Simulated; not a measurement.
# Bands of Cu₃N along high-symmetry lines

Cu₃N in the cubic space group Pm3̄m; a = 3.807 Å. These bands were calculated with the LDA functional (a plane-wave cutoff of 420 eV and 6 × 6 × 6 k-points). Dots are the computed points. Zero is the top of the valence band.

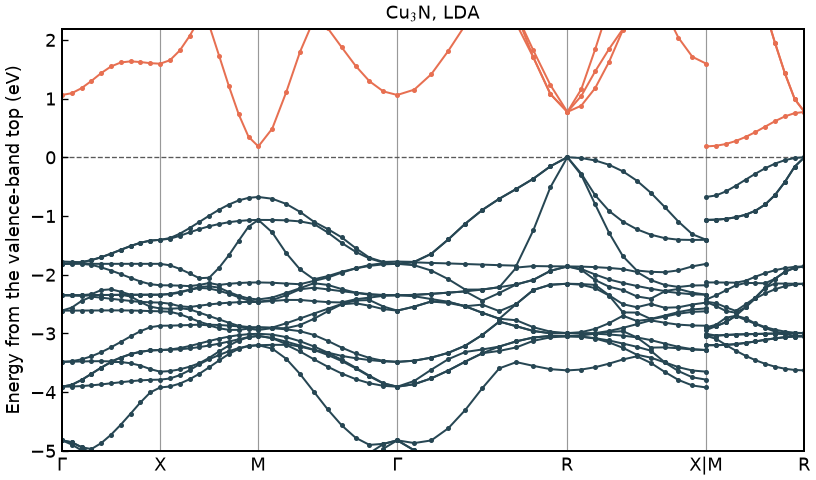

## Questions

1. Where on the path is the highest filled state?
2. Where does the lowest empty state lie?
3. Is the gap on this path direct, and how large is it?

## Answers

1. At R.
2. At M.
3. Indirect, 0.18 eV; the smallest vertical gap is 0.71 eV.

Gaps from LDA tend to fall short of measured ones, often by a third or more.

Run time: 50 s on 4 threads of Intel Xeon at 2.50GHz (Skylake/Cascade Lake), shared host (SCF, optical response and bands, LDA, Cu3N, 4 atoms, k-mesh 6×6×6, cutoff 420 eV, dense mesh 10×10×10).
